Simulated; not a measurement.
**Run report: InAs, single-point calculation**

The run: single-point calculation of InAs (P6₃mc, 4 atoms in the cell). Method and program: DFT PBE, scalar-relativistic, plane waves, PAW, PAW set soft_1, no spin polarisation.

The structure derives from a Materials Project entry. Figures and captions count atoms from 1; the log counts them from 0 in places.

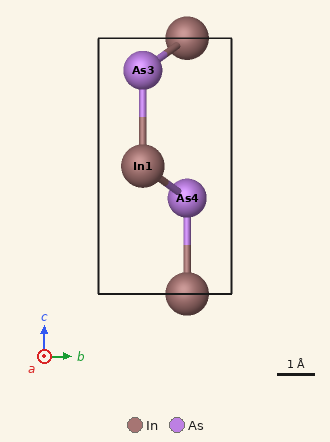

Fig. 1: The input geometry (ball-and-stick view of the cell of the calculation, along the a axis; atoms are numbered from 1 in the order of the input). An atom can appear more than once, as a periodic image.

**The input**
```yaml
crystal:
  lattice:
    - [4.1615, 0.0, 0.0]
    - [-2.08075, 3.6039647178, 0.0]
    - [0.0, 0.0, 6.934]
  atoms:
    - { symbol: In, position: [0.6666666667, 0.3333333333, 0.5004909466] }
    - { symbol: In, position: [0.3333333333, 0.6666666667, 0.0004909466] }
    - { symbol: As, position: [0.6666666667, 0.3333333333, 0.8750090534] }
    - { symbol: As, position: [0.3333333333, 0.6666666667, 0.3750090534] }
basis:
  ecutwfc: 420
kpoints:
  mp_grid: { grid: [12, 12, 6] }
hamiltonian:
  xc: pbe
  pseudopotentials: { kind: paw, paw: { folder: soft_1 } }
scf:
  occupations: { method: gaussian, width: 0.15 }
output:
  forces: true
  stress: true
  eigenvalues: true
  write_density: true
  write_potential: true
  elf: true
  volumetric_format: npy
```

Machine: 2 threads of Arm Neoverse N1, 98 GiB of memory available, shared host.

Launched with:
```bash
dft run input.yaml --threads 2 --pin off --max-ram 4096MiB --backend cpu --events-out ev --progress --plain --runs-dir out
```

**What the program printed**
```
Engine: dft, aarch64-unknown-linux-gnu
Pseudopotentials: kind: paw
Pseudopotential: In, paw, valence charge 13, recommended cutoff 420 eV (normal), [file]
Pseudopotential: As, paw, valence charge 15, recommended cutoff 420 eV (normal), [file]
Functional definition: PBE
  parameter kappa = 0.804
  parameter beta = 0.06672455060314922
  exchange = pbe_x(kappa = kappa, mu = beta*pi^2/3)
  correlation = pbe_c(beta = beta)
Crystal: 4 atoms, lattice volume = 103.995 Å³
Basis set: ecut = 420 eV, 1997 PW (Γ), exchange–correlation on 60×60×96 points (8 copies of the dense FFT grid, shifted against one another)
Bands: 34, of which v1, the nominal top of the filled ones, is band 28 counted from 1 (27 counted from 0)
Symmetry: 12 space group operations
Space group: P63mc (ITA 186), of the structure as read, at distance tolerance 4.7e-5 Å
k-points: 76 of 864 (time reversal used)
Non-local potential: In, projectors of the file, l = 0: 2, l = 1: 2, l = 2: 2, l = 3: 1
Non-local potential: As, projectors of the file, l = 0: 2, l = 1: 2, l = 2: 3, l = 3: 1
PAW form: soft (Blöchl's): semilocal exchange-correlation on the pseudo side does not see the compensation charge
PAW one-centre angular grid: In, 590 points (default); XC on 64 Gauss nodes
PAW one-centre angular grid: As, 590 points (default); XC on 64 Gauss nodes
Initial density: superposition of atomic densities (chi_scale 0.1, normalization cell, long waves kept (reshape's long-wave potential 0.00 eV rms))
Initial wavefunctions: pseudopotential atomic-orbital guess
Functional: x = pbe(κ = 0.804, μ = 0.2195149727645171), c = pbe(β = 0.06672455060314922)
SCF iter   1: F=—  HF=-20908.865381 eV  |F-HF|=—  |Δ(HF+E_count)|=         —  Δρ=3.17e-2  dr2=8.60e-1  ethr=3.10e-3  ⟨swp⟩=6.1  Hψ=11060  notcnv=0
preconditioner: auto → Resta (q_TF=auto, 2.461 Å⁻¹)  ε∞=3.3  [insulator: Δε(μ)=0.230 eV  Ē_g=14.293 eV  σ=0.150 eV  W_gap=0.68  n_scr=22 (ndim 8)  ℏωp=21.8 eV  f_vac=0.014  D(μ)=0.02/eV (n_scr^D=0)  ε∞_Penn≈3.3]
SCF iter   2: F=—  HF=-20908.751517 eV  |F-HF|=—  |Δ(HF+E_count)|=   1.14e-1  Δρ=1.84e-2  dr2=3.03e-1  ethr=1.54e-3  ⟨swp⟩=2.0  Hψ=3537  notcnv=0  defer=109
SCF iter   3: F=—  HF=-20908.707274 eV  |F-HF|=—  |Δ(HF+E_count)|=   4.42e-2  Δρ=2.13e-3  dr2=6.04e-3  ethr=5.41e-4  ⟨swp⟩=3.0  Hψ=4950  notcnv=0  defer=109
SCF iter   4: F=—  HF=-20908.710005 eV  |F-HF|=—  |Δ(HF+E_count)|=   2.73e-3  Δρ=8.95e-4  dr2=1.30e-3  ethr=1.08e-5  ⟨swp⟩=2.0  Hψ=4604  notcnv=0  defer=109
SCF iter   5: F=—  HF=-20908.710912 eV  |F-HF|=—  |Δ(HF+E_count)|=   9.07e-4  Δρ=2.89e-4  dr2=1.43e-4  ethr=2.31e-6  ⟨swp⟩=2.0  Hψ=4604  notcnv=0  defer=109
SCF iter   6: F=—  HF=-20908.711152 eV  |F-HF|=—  |Δ(HF+E_count)|=   2.40e-4  Δρ=1.13e-4  dr2=1.27e-5  ethr=2.56e-7  ⟨swp⟩=3.0  Hψ=4623  notcnv=0  defer=109
SCF iter   7: F=—  HF=-20908.711207 eV  |F-HF|=—  |Δ(HF+E_count)|=   5.49e-5  Δρ=2.44e-5  dr2=7.01e-7  ethr=2.26e-8  ⟨swp⟩=2.0  Hψ=3901  notcnv=0  defer=109
SCF iter   8: F=-20908.711210 eV  HF=-20908.711209 eV  |F-HF|=9.56e-8  |Δ(HF+E_count)|=   2.36e-6  Δρ=6.32e-6  dr2=5.06e-8  ethr=1.79e-10  ⟨swp⟩=14.7  Hψ=22875  notcnv=0
SCF 1 converged in 8 iterations: F = -20908.711210 eV  dr2 = 5.06e-8
  Residual-converged pass: ⟨swp⟩=1.0  Hψ=2889  notcnv=0  max |occ|·‖R‖ = 7.1e-9 eV (tolerance 1.0e-8 eV)  dr2=5.06e-8  dr2_onsite=4.20e-8  max |Δocc| = 1.4e-10
  greatest PAW one-centre occupation: 0.999 electrons in one spin orbital (limit 2), on the As atom at site 2 (counted from 0), in its partial waves of l = 2
SCF converged after 8 iterations
Free energy (F): -20908.711210 eV
Harris-Foulkes:  -20908.711209 eV  (|F-HF|=9.56e-8)
Internal energy: -20908.710894 eV  (E = F + TS)
E sigma→0 (E₀):  -20908.711052 eV
Entropy (-TS):   -0.000315 eV (-0.079 meV/atom)
Fermi energy:    8.711547 eV
--- Per-component energies (eV) ---
  E_band       = -593.491162
  E_kinetic    = 638.545929
  E_local      = -6802.079414  (includes V_loc(G=0)·N_el)
  E_nonlocal   = -132.186898
  E_hartree    = 3406.186529
  E_xc         = -428.621885
  E_vxc        = -328.968563  (∫ρ·V_xc dr)
  E_paw        = -12447.004654  (= ΣΔE_a)
  E_vpaw       = -781.183629  (= ΣTr[D̂ρ^β])
  E_aug_tail   = 0.000247  (compensation charges beyond the density's cutoff)
  E_ewald      = -5143.550748
  E_smearing   = -0.000315  (= −TS)
  E_closure    = 0.000000  (closes the sum)
  Σ components = -20908.711210   (vs F -20908.711210, Δ=0.00e0)
--- Forces (eV/Å), atoms counted from 1 ---
  atom   1  In     0.00000000     0.00000000     0.20860540
  atom   2  In    -0.00000000    -0.00000000     0.20860540
  atom   3  As    -0.00000000     0.00000000    -0.20860110
  atom   4  As    -0.00000000    -0.00000000    -0.20860110
  max |Σ_I F_I| component: 8.60e-6 eV/Å
--- Stress (GPa, compression-positive) ---
        9.275548       0.000000       0.000000
        0.000000       9.275548      -0.000000
       -0.000000      -0.000000       7.053399
  P = ⅓ Tr σ = 8.5348 GPa (85.348 kbar)
--- Band table (eV; the first three rows and the last of 76) ---
  k-point 0: bands = ["-26.5423", "-26.5422", "-26.5404", "-26.5404", "-26.5404", "-26.5404", "-26.5311", "-26.5311", "-26.5306", "-26.5306", "-6.1619", "-6.0111", "-6.0111", "-6.0085", "-5.9876", "-5.9876", "-5.8736", "-5.8736", "-5.8468", "-5.8468", "-3.7722", "-2.1660", "2.4380", "7.4801", "7.4801", "8.3933", "8.5816", "8.5816", "8.7317", "9.5125", "12.4084", "12.4084", "12.5406", "14.0126"]
  k-point 1: bands = ["-26.5423", "-26.5422", "-26.5404", "-26.5404", "-26.5404", "-26.5404", "-26.5311", "-26.5311", "-26.5307", "-26.5307", "-6.1526", "-6.0201", "-6.0099", "-6.0099", "-5.9895", "-5.9895", "-5.8715", "-5.8715", "-5.8483", "-5.8483", "-3.6940", "-2.3284", "2.7436", "7.2381", "7.5407", "7.5407", "8.4890", "8.4890", "9.5823", "9.7028", "12.4542", "12.4906", "12.4906", "13.8492"]
  k-point 2: bands = ["-26.5423", "-26.5423", "-26.5404", "-26.5404", "-26.5404", "-26.5404", "-26.5310", "-26.5310", "-26.5308", "-26.5308", "-6.1267", "-6.0505", "-6.0062", "-6.0062", "-5.9944", "-5.9944", "-5.8660", "-5.8660", "-5.8526", "-5.8526", "-3.4680", "-2.7049", "3.5435", "5.9091", "7.7133", "7.7133", "8.2548", "8.2548", "9.7831", "10.2175", "12.7217", "12.7217", "12.7504", "13.4759"]
  k-point 75: bands = ["-26.5420", "-26.5420", "-26.5405", "-26.5405", "-26.5404", "-26.5404", "-26.5307", "-26.5307", "-26.5306", "-26.5306", "-6.2053", "-6.2053", "-5.9535", "-5.9535", "-5.9420", "-5.9420", "-5.8673", "-5.8673", "-5.8635", "-5.8635", "-1.5852", "-1.5852", "2.5090", "2.5090", "5.0157", "5.0157", "6.9043", "6.9043", "10.7422", "10.7422", "13.0741", "13.0741", "14.4192", "14.4192"]
```

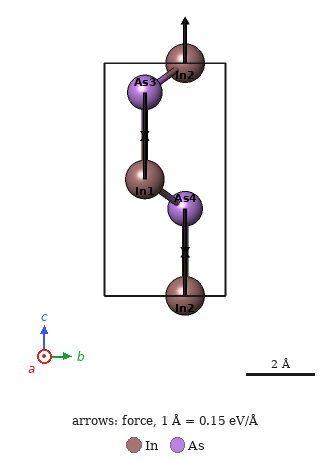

Fig. 2: Forces on the atoms as black arrows (ball-and-stick view of the cell of the calculation, along the a axis; atoms are numbered from 1 in the order of the input). The largest act on In1, In2 (0.21 eV/Å); As3, As4 (0.21 eV/Å). The geometry is not a stationary point of this energy.

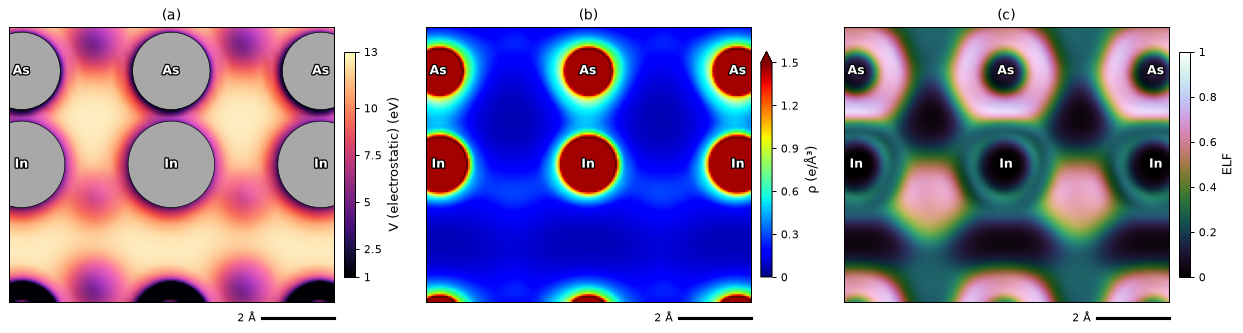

Fig. 3: (a) electrostatic potential energy of an electron; (b) valence electron density; (c) electron localisation function on the (100) plane of the conventional cell. Grey discs, where drawn, cover atomic cores. The section cuts through In and As sites. In–As (2.60 Å): the density is about 0.43 e/Å³ at the midpoint; the ELF peaks at about 0.75 between the atoms. Away from the nuclei the density in this plane falls to 0.02 e/Å³ at its lowest. Outside the cores the potential energy rises away from the atoms and is highest about 2.4 Å from the nearest atoms; outside the discs it spans about 10 eV, and its zero is arbitrary. Core electrons are frozen (PAW), so the fields are smoothed inside the atomic spheres.

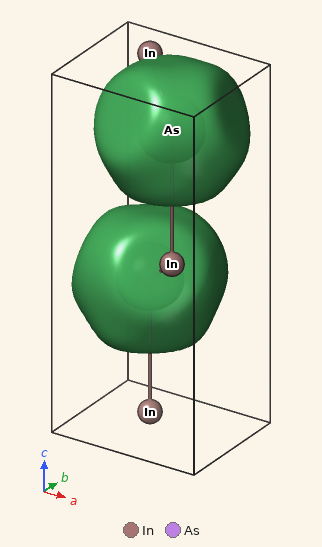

Fig. 4: Isosurface of the ELF at 0.5 (green), seen slightly off an axis. Core shells and regions of very low density are left out. Sticks mark near contacts. The outline is the cell set on symmetry axes. Values along the shortest contacts: In–As (2.56 Å): the ELF peaks at about 0.75 between the atoms. In–As (2.60 Å): the ELF peaks at about 0.75 between the atoms.

**Key numbers**

```csv
quantity,value
outcome,converged
space group (tolerance 0.01 Å),P6₃mc (186)
electrons treated,56
free energy,−20908.7112 eV
Fermi energy,8.712 eV
gap on the k-point mesh,0.15 eV
pressure,8.53 GPa
largest force (length of the vector),0.209 eV/Å
wall time,34 s (CPU time 67 s)
peak memory,0.47 GiB
```

The cell is under a pressure of 8.5 GPa at this level, so it is not at its equilibrium volume.
